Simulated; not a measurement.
**Run report: CrH$_{2}$O$_{4}$, molecular dynamics**

- system: CrH$_{2}$O$_{4}$ (CrO2(OH)2)
- method: RKS BLYP-d4/6-31G*

The geometry comes from this level: PBE-D4/def2-SVP. Figures and captions count atoms from 1; the log counts them from 0 in places.

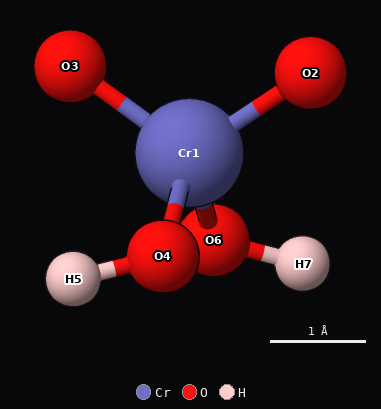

The starting structure (ball-and-stick view, seen at a tilt; atoms are numbered from 1 in the order of the input). Sticks mark near contacts.

Input
```yaml
crystal:
  periodic: [false, false, false]
  atoms:
    - {symbol: Cr, position_ang: [0.294459, 0.081130, 0.247642]}
    - {symbol: O, position_ang: [0.170209, 0.030974, 1.806764]}
    - {symbol: O, position_ang: [1.734669, 0.494072, -0.204184]}
    - {symbol: O, position_ang: [-0.875738, 1.247333, -0.341652]}
    - {symbol: H, position_ang: [-0.609753, 1.675763, -1.182034]}
    - {symbol: O, position_ang: [-0.043104, -1.500490, -0.431260]}
    - {symbol: H, position_ang: [-0.670743, -2.028793, 0.104725]}
basis:
  gaussian: {orbitals: "6-31G*"}
hamiltonian: {xc: {name: BLYP}, dispersion: d4}
md: {timestep: 0.5 fs, n_steps: 15, ensemble: nvt_nose_hoover, temperature: 500, initial_velocities: maxwell_boltzmann, seed: 269}
scf: {omitted_lower_state_checks: [starts]}
```

Run on 4 threads of Arm Neoverse V1, 95 GiB of memory available, shared host.

Run as:
```bash
dft run in.yaml --threads 4 --pin off --events-out ev --progress --plain --max-ram 3916MiB
```

The program's output
```
Functional definition: BLYP
  name "BLYP"
  cite "Becke, Phys. Rev. A 38, 3098 (1988) doi:10.1103/PhysRevA.38.3098"
  cite "Lee, Yang & Parr, Phys. Rev. B 37, 785 (1988) doi:10.1103/PhysRevB.37.785"
  parameter beta = 0.0042
  parameter a = 0.04918
  parameter b = 0.132
  parameter c = 0.2533
  parameter d = 0.349
  exchange = b88_x(beta = beta)
  correlation = lyp_c(a = a, b = b, c = c, d = d)
these checks for a lower state are left out or cut short: starts
1005 factors; their error is unknown
mean field evaluation 1: about -36604.2509 eV, gradient 1.6e2 eV
mean field evaluation 2: about -36002.8750 eV, gradient 5.4e2 eV
mean field evaluation 4: about -36543.9030 eV, gradient 2.7e2 eV
mean field evaluation 8: about -36643.5844 eV, gradient 6.3e-2 eV
mean field -36643.58437603 eV, -1346.6268879056 hartree, gradient 4.6e-5 eV, S^2 0.000000; 0 other end points of the search recorded, 0 dependent functions left out
the calculation of the forces begins
reference -36643.58477189 eV, -1346.6269024530 hartree; 29, 29 occupied and 71, 71 virtual orbitals, 1005 factors
md step     0: t =     0.00 fs  T =   500.0 K  F+E_penalty+E_count = -36643.93600766 eV  E_kin = 0.323150 eV  conserved = -36643.61285766 eV  (43 SCF iters)
these checks for a lower state are left out or cut short: starts, cluster_reference, orbital_swaps, neighbouring_geometries, increment
1005 factors; their error is unknown
mean field -36643.56893441 eV, -1346.6263204365 hartree, gradient 4.8e-5 eV, S^2 0.000000; 0 other end points of the search recorded, 0 dependent functions left out
[... from here on the field's lines of each further geometry are left out, up to the last ...]
md step     1: t =     0.50 fs  T =   477.1 K  F+E_penalty+E_count = -36643.92040470 eV  E_kin = 0.308379 eV  conserved = -36643.61202595 eV  (31 SCF iters, 9 dispersion substeps)
md step     2: t =     1.00 fs  T =   413.8 K  F+E_penalty+E_count = -36643.87831010 eV  E_kin = 0.267452 eV  conserved = -36643.61085911 eV  (31 SCF iters, 9 dispersion substeps)
md step     3: t =     1.50 fs  T =   335.5 K  F+E_penalty+E_count = -36643.82667904 eV  E_kin = 0.216855 eV  conserved = -36643.60982791 eV  (31 SCF iters, 9 dispersion substeps)
md step     4: t =     2.00 fs  T =   266.4 K  F+E_penalty+E_count = -36643.78129247 eV  E_kin = 0.172186 eV  conserved = -36643.60911584 eV  (31 SCF iters, 9 dispersion substeps)
md step     5: t =     2.50 fs  T =   223.8 K  F+E_penalty+E_count = -36643.75338480 eV  E_kin = 0.144647 eV  conserved = -36643.60875525 eV  (31 SCF iters, 9 dispersion substeps)
md step     6: t =     3.00 fs  T =   216.7 K  F+E_penalty+E_count = -36643.74874036 eV  E_kin = 0.140028 eV  conserved = -36643.60874034 eV  (30 SCF iters, 9 dispersion substeps)
md step     7: t =     3.50 fs  T =   245.3 K  F+E_penalty+E_count = -36643.76759600 eV  E_kin = 0.158562 eV  conserved = -36643.60907787 eV  (31 SCF iters, 9 dispersion substeps)
md step     8: t =     4.00 fs  T =   301.4 K  F+E_penalty+E_count = -36643.80453528 eV  E_kin = 0.194817 eV  conserved = -36643.60978631 eV  (32 SCF iters, 9 dispersion substeps)
md step     9: t =     4.50 fs  T =   367.7 K  F+E_penalty+E_count = -36643.84839690 eV  E_kin = 0.237655 eV  conserved = -36643.61084238 eV  (32 SCF iters, 9 dispersion substeps)
md step    10: t =     5.00 fs  T =   419.6 K  F+E_penalty+E_count = -36643.88307369 eV  E_kin = 0.271157 eV  conserved = -36643.61205890 eV  (32 SCF iters, 9 dispersion substeps)
md step    11: t =     5.50 fs  T =   430.5 K  F+E_penalty+E_count = -36643.89099035 eV  E_kin = 0.278244 eV  conserved = -36643.61293591 eV  (32 SCF iters, 9 dispersion substeps)
md step    12: t =     6.00 fs  T =   384.8 K  F+E_penalty+E_count = -36643.86115395 eV  E_kin = 0.248700 eV  conserved = -36643.61269153 eV  (32 SCF iters, 9 dispersion substeps)
md step    13: t =     6.50 fs  T =   293.9 K  F+E_penalty+E_count = -36643.80049842 eV  E_kin = 0.189916 eV  conserved = -36643.61086257 eV  (32 SCF iters, 9 dispersion substeps)
md step    14: t =     7.00 fs  T =   202.6 K  F+E_penalty+E_count = -36643.73901796 eV  E_kin = 0.130967 eV  conserved = -36643.60836479 eV  (32 SCF iters, 9 dispersion substeps)
the calculation of the forces begins
reference -36643.36394223 eV, -1346.6187871127 hartree; 29, 29 occupied and 71, 71 virtual orbitals, 1005 factors
these checks for a lower state are left out or cut short: starts
1005 factors; their error is unknown
mean field -36643.36354715 eV, -1346.6187725938 hartree, gradient 4.3e-5 eV, S^2 0.000000; 0 other end points of the search recorded, 0 dependent functions left out
the calculation of the forces begins
reference -36643.36394223 eV, -1346.6187871127 hartree; 29, 29 occupied and 71, 71 virtual orbitals, 1005 factors
md step    15: t =     7.50 fs  T =   166.6 K  F+E_penalty+E_count = -36643.71467987 eV  E_kin = 0.107673 eV  conserved = -36643.60734946 eV  (14 SCF iters, 9 dispersion substeps)
```

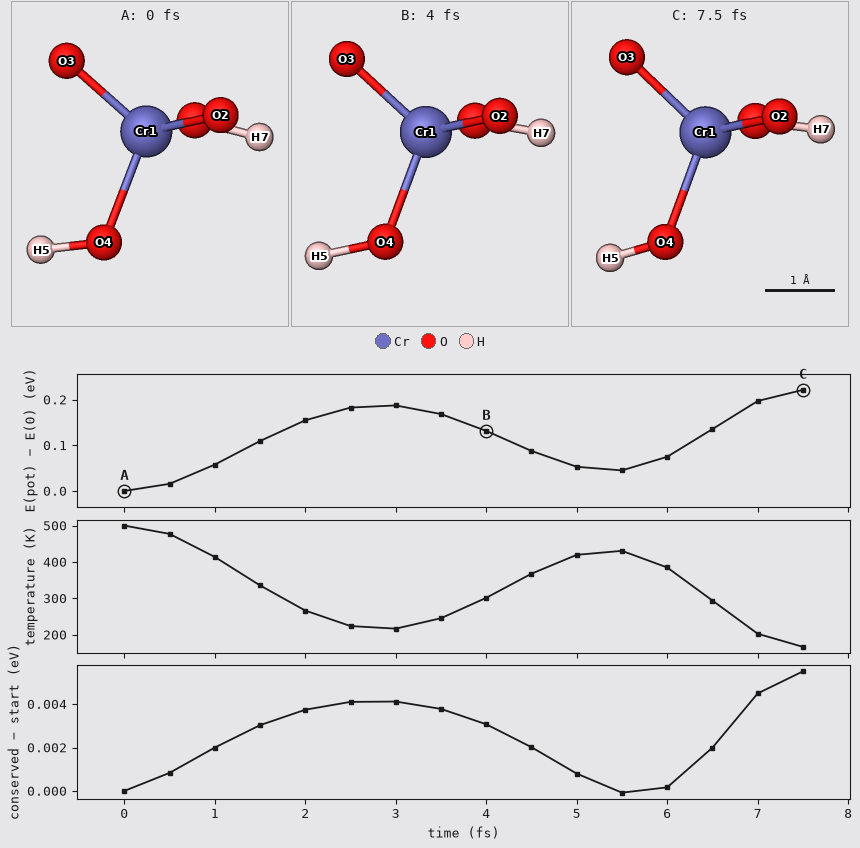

Frames of the molecular dynamics (ball-and-stick, seen at a tilt) above the curves, on which the letters mark them. The trajectory kept here has 16 frames over 7.5 fs. The temperature starts at 500 K, ranges from 167 to 500 K and averages 321 K over the second half. The potential energy ends 0.221 eV above its first value. The conserved quantity stays within 0.0056 eV. After an unweighted best fit of the last frame on the first, the root-mean-square displacement is 0.07 Å.

```
Total energy: -36643.71507494 eV, -1346.6316910020 hartree
Atom 0 at     0.289360     0.092109     0.237744 Å, force     1.304176    -0.871392    -0.390648 eV/Å
Atom 1 at     0.161297     0.043238     1.792924 Å, force    -0.081446    -0.021061     1.084305 eV/Å
Atom 2 at     1.779135     0.476142    -0.188662 Å, force    -0.504222     0.012394    -0.025322 eV/Å
Atom 3 at    -0.879506     1.235187    -0.314742 Å, force    -1.380021    -1.118496     3.679539 eV/Å
Atom 4 at    -0.783752     1.621366    -1.127850 Å, force     0.604861     1.983282    -4.165735 eV/Å
Atom 5 at    -0.052819    -1.506847    -0.428734 Å, force     0.255494     0.018217    -0.496022 eV/Å
Atom 6 at    -0.584039    -2.157143     0.067220 Å, force    -0.198842    -0.002942     0.313883 eV/Å
Dipole moment:    -0.406062    -0.130235    -0.293871 e Å
Checks for a lower state left out: starts
```

Trajectory as extended XYZ (Å, eV, eV/Å), 14 of the 16 frames kept, from step=0 to step=15
```
7
Properties=species:S:1:pos:R:3:forces:R:3 step=0 time_fs=0.0 energy=-36643.93601 temperature=500.0
Cr    0.2945    0.0811    0.2476   -0.3913  -0.1055  -0.3278
O     0.1702    0.0310    1.8068   -0.0906  -0.0299   1.0453
O     1.7347    0.4941   -0.2042    0.9653   0.2705  -0.3094
O    -0.8757    1.2473   -0.3417   -0.4371   0.3148  -0.0386
H    -0.6098    1.6758   -1.1820    0.0527   0.0734  -0.1444
O    -0.0431   -1.5005   -0.4313    0.0116  -0.4321  -0.3264
H    -0.6707   -2.0288    0.1047   -0.1106  -0.0912   0.1013
7
Properties=species:S:1:pos:R:3:forces:R:3 step=1 time_fs=0.5 energy=-36643.92040 temperature=477.1
Cr    0.2940    0.0820    0.2472   -0.2584  -0.1698  -0.4226
O     0.1697    0.0318    1.8044   -0.1022  -0.0305   1.1528
O     1.7371    0.4927   -0.2029    0.9062   0.2586  -0.2973
O    -0.8756    1.2449   -0.3378   -0.2334   0.9146  -1.0733
H    -0.6160    1.6870   -1.2060   -0.2235  -0.4667   0.8745
O    -0.0436   -1.5003   -0.4308   -0.0302  -0.4795  -0.3032
H    -0.6662   -2.0404    0.1022   -0.0586  -0.0266   0.0692
7
Properties=species:S:1:pos:R:3:forces:R:3 step=2 time_fs=1.0 energy=-36643.87831 temperature=413.8
Cr    0.2936    0.0829    0.2467   -0.1202  -0.2350  -0.5091
O     0.1693    0.0327    1.8022   -0.1129  -0.0308   1.2494
O     1.7396    0.4913   -0.2017    0.8375   0.2450  -0.2830
O    -0.8755    1.2426   -0.3341   -0.1247   1.3836  -1.8622
H    -0.6229    1.6971   -1.2280   -0.4012  -0.8768   1.6466
O    -0.0442   -1.5002   -0.4305   -0.0802  -0.5336  -0.2711
H    -0.6618   -2.0520    0.0999    0.0017   0.0476   0.0296
7
Properties=species:S:1:pos:R:3:forces:R:3 step=3 time_fs=1.5 energy=-36643.82668 temperature=335.5
Cr    0.2931    0.0837    0.2462    0.0203  -0.3003  -0.5847
O     0.1688    0.0335    1.8002   -0.1222  -0.0308   1.3330
O     1.7423    0.4900   -0.2005    0.7596   0.2302  -0.2668
O    -0.8755    1.2405   -0.3307   -0.0916   1.7250  -2.4155
H    -0.6306    1.7051   -1.2459   -0.4979  -1.1613   2.1815
O    -0.0447   -1.5002   -0.4301   -0.1305  -0.5872  -0.2364
H    -0.6574   -2.0635    0.0977    0.0623   0.1245  -0.0110
7
Properties=species:S:1:pos:R:3:forces:R:3 step=5 time_fs=2.5 energy=-36643.75339 temperature=223.8
Cr    0.2922    0.0854    0.2451    0.2985  -0.4284  -0.6949
O     0.1677    0.0352    1.7968   -0.1352  -0.0303   1.4547
O     1.7480    0.4875   -0.1983    0.5791   0.1970  -0.2300
O    -0.8754    1.2372   -0.3251   -0.1688   2.0889  -2.9494
H    -0.6498    1.7123   -1.2655   -0.5264  -1.4213   2.6732
O    -0.0458   -1.5005   -0.4296   -0.2036  -0.6645  -0.1821
H    -0.6480   -2.0855    0.0930    0.1565   0.2586  -0.0715
7
Properties=species:S:1:pos:R:3:forces:R:3 step=6 time_fs=3.0 energy=-36643.74874 temperature=216.7
Cr    0.2918    0.0862    0.2445    0.4321  -0.4896  -0.7269
O     0.1672    0.0360    1.7954   -0.1384  -0.0300   1.4903
O     1.7510    0.4863   -0.1972    0.4783   0.1791  -0.2099
O    -0.8754    1.2359   -0.3229   -0.2508   2.1351  -2.9786
H    -0.6614    1.7110   -1.2658   -0.4847  -1.4223   2.6785
O    -0.0465   -1.5007   -0.4293   -0.2161  -0.6761  -0.1711
H    -0.6428   -2.0957    0.0904    0.1796   0.3037  -0.0823
7
Properties=species:S:1:pos:R:3:forces:R:3 step=7 time_fs=3.5 energy=-36643.76760 temperature=245.3
Cr    0.2913    0.0870    0.2439    0.5599  -0.5479  -0.7425
O     0.1666    0.0368    1.7943   -0.1391  -0.0295   1.5080
O     1.7541    0.4851   -0.1962    0.3718   0.1605  -0.1889
O    -0.8755    1.2350   -0.3212   -0.3527   2.0927  -2.8528
H    -0.6740    1.7062   -1.2597   -0.4141  -1.3401   2.5275
O    -0.0471   -1.5011   -0.4291   -0.2086  -0.6642  -0.1744
H    -0.6372   -2.1051    0.0877    0.1828   0.3285  -0.0768
7
Properties=species:S:1:pos:R:3:forces:R:3 step=8 time_fs=4.0 energy=-36643.80454 temperature=301.4
Cr    0.2909    0.0877    0.2432    0.6803  -0.6029  -0.7418
O     0.1660    0.0376    1.7933   -0.1374  -0.0290   1.5077
O     1.7572    0.4839   -0.1952    0.2608   0.1414  -0.1674
O    -0.8755    1.2345   -0.3199   -0.4736   1.9514  -2.5501
H    -0.6877    1.6982   -1.2476   -0.3152  -1.1651   2.1985
O    -0.0478   -1.5016   -0.4289   -0.1809  -0.6268  -0.1925
H    -0.6311   -2.1137    0.0847    0.1658   0.3309  -0.0544
7
Properties=species:S:1:pos:R:3:forces:R:3 step=9 time_fs=4.5 energy=-36643.84840 temperature=367.7
Cr    0.2906    0.0885    0.2425    0.7925  -0.6540  -0.7254
O     0.1654    0.0384    1.7926   -0.1333  -0.0283   1.4896
O     1.7603    0.4827   -0.1942    0.1468   0.1220  -0.1455
O    -0.8757    1.2342   -0.3190   -0.6150   1.6939  -2.0324
H    -0.7021    1.6874   -1.2303   -0.1866  -0.8803   1.6542
O    -0.0485   -1.5022   -0.4287   -0.1343  -0.5645  -0.2245
H    -0.6246   -2.1215    0.0817    0.1301   0.3112  -0.0160
7
Properties=species:S:1:pos:R:3:forces:R:3 step=10 time_fs=5.0 energy=-36643.88307 temperature=419.6
Cr    0.2903    0.0891    0.2418    0.8957  -0.7009  -0.6946
O     0.1647    0.0393    1.7922   -0.1273  -0.0275   1.4546
O     1.7635    0.4816   -0.1932    0.0312   0.1025  -0.1234
O    -0.8760    1.2341   -0.3184   -0.7784   1.3018  -1.2568
H    -0.7170    1.6745   -1.2089   -0.0278  -0.4675   0.8526
O    -0.0492   -1.5028   -0.4286   -0.0723  -0.4800  -0.2680
H    -0.6178   -2.1286    0.0785    0.0789   0.2715   0.0357
7
Properties=species:S:1:pos:R:3:forces:R:3 step=12 time_fs=6.0 energy=-36643.86115 temperature=384.8
Cr    0.2898    0.0904    0.2403    1.0770  -0.7813  -0.5973
O     0.1634    0.0409    1.7919   -0.1107  -0.0251   1.3393
O     1.7699    0.4794   -0.1914   -0.1977   0.0641  -0.0801
O    -0.8768    1.2346   -0.3176   -1.1435   0.1346   1.0695
H    -0.7465    1.6467   -1.1627    0.3470   0.7229  -1.5191
O    -0.0507   -1.5043   -0.4285    0.0764  -0.2683  -0.3733
H    -0.6038   -2.1410    0.0727   -0.0484   0.1531   0.1611
7
Properties=species:S:1:pos:R:3:forces:R:3 step=13 time_fs=6.5 energy=-36643.80050 temperature=293.9
Cr    0.2896    0.0910    0.2395    1.1572  -0.8149  -0.5349
O     0.1627    0.0417    1.7920   -0.1011  -0.0237   1.2629
O     1.7730    0.4783   -0.1905   -0.3068   0.0457  -0.0599
O    -0.8775    1.2349   -0.3170   -1.2988  -0.5045   2.3697
H    -0.7602    1.6346   -1.1435    0.5112   1.3664  -2.8364
O    -0.0514   -1.5051   -0.4285    0.1491  -0.1585  -0.4245
H    -0.5969   -2.1465    0.0703   -0.1110   0.0895   0.2231
7
Properties=species:S:1:pos:R:3:forces:R:3 step=14 time_fs=7.0 energy=-36643.73902 temperature=202.6
Cr    0.2894    0.0916    0.2386    1.2326  -0.8447  -0.4656
O     0.1620    0.0424    1.7924   -0.0912  -0.0223   1.1772
O     1.7761    0.4772   -0.1896   -0.4095   0.0283  -0.0414
O    -0.8784    1.2351   -0.3161   -1.3858  -0.9780   3.3571
H    -0.7727    1.6258   -1.1311    0.6062   1.8418  -3.8361
O    -0.0521   -1.5060   -0.4286    0.2109  -0.0598  -0.4672
H    -0.5903   -2.1519    0.0684   -0.1631   0.0346   0.2759
7
Properties=species:S:1:pos:R:3:forces:R:3 step=15 time_fs=7.5 energy=-36643.71468 temperature=166.6
Cr    0.2894    0.0921    0.2377    1.3042  -0.8714  -0.3906
O     0.1613    0.0432    1.7929   -0.0814  -0.0211   1.0843
O     1.7791    0.4761   -0.1887   -0.5042   0.0124  -0.0253
O    -0.8795    1.2352   -0.3147   -1.3800  -1.1185   3.6795
H    -0.7838    1.6214   -1.1279    0.6049   1.9833  -4.1657
O    -0.0528   -1.5068   -0.4287    0.2555   0.0182  -0.4960
H    -0.5840   -2.1571    0.0672   -0.1988  -0.0029   0.3139
```

Results in brief

```json
{"quantity": "outcome", "value": "finished"}
{"quantity": "mean temperature over the second half", "value": "321 K"}
{"quantity": "trajectory", "value": "15 steps, 7.5 fs"}
{"quantity": "ensemble", "value": "nvt_nose_hoover"}
{"quantity": "temperature in the input", "value": "500 K"}
{"quantity": "time step", "value": "0.5 fs"}
{"quantity": "potential energy (last step)", "value": "−36643.7151 eV"}
{"quantity": "mean-field energy (last step)", "value": "−36643.3639 eV"}
{"quantity": "dispersion energy (last step)", "value": "−0.3511 eV"}
{"quantity": "SCF solution under orbital rotations (last step)", "value": "stable"}
{"quantity": "largest force (length of the vector) (last step)", "value": "4.653 eV/Å"}
{"quantity": "dipole moment (last step)", "value": "2.49 D"}
{"quantity": "wall time", "value": "20 s (CPU time 75 s)"}
{"quantity": "peak memory", "value": "0.15 GiB"}
```

Remarks

So short a trajectory is not equilibrated. The temperature stays far from the 500 K of the thermostat over the second half: the run isn't equilibrated.
